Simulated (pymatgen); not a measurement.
# Fe₂BO₄: X-ray and neutron lines compared

Fe₂BO₄ in the orthorhombic space group Pnma, with a = 9.485 Å, b = 3.174 Å and c = 9.577 Å (computed by DFT). Both patterns were computed from this one structure by kinematic theory, for Cu Kα₁ radiation (1.5406 Å) and neutrons of 1.5402 Å (nuclear scattering alone). The axis d doesn’t depend on the wavelength, so lines of the same planes stand at the same place.

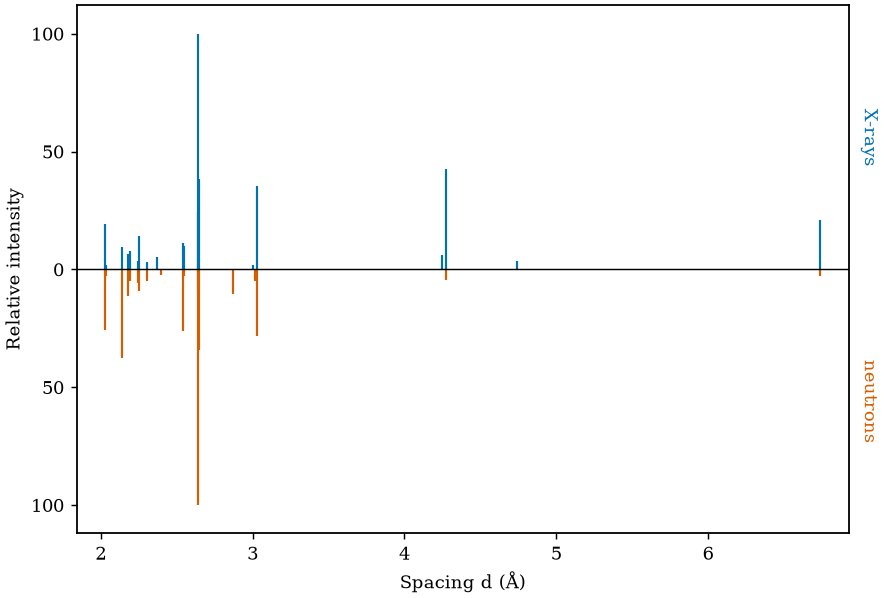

(210), at d = 2.638 Å, is the strongest line with both in the range shown. (204) goes from 10 % with X-rays to 37 % with neutrons. (102) goes from 42 % with X-rays to 4 % with neutrons. X-rays scatter from electrons, so Fe with 26 of them outweighs B with 5, and the atoms' scattering falls off towards small d. Neutrons scatter from nuclei, without such a fall-off, and with scattering lengths that have nothing to do with the number of electrons: 9.4 fm for Fe, 5.8 fm for O and 5.3 fm for B. The X-ray pattern was computed with B factors of 1.0 to 1.5 Å², the neutron pattern with B factors of 0.6 to 0.9 Å². Both patterns are scaled to their strongest line in the range shown, and some weak lines are left out. The run says nothing on whether this crystal structure is the stable one.

Measured cost of the runs behind these results (pymatgen, Fe2BO4), all on 1 thread of Arm Neoverse V2, shared host:

| run | wall time |
| --- | --- |
| X-ray powder pattern | 1.4 s |
| neutron powder pattern | 1.4 s |
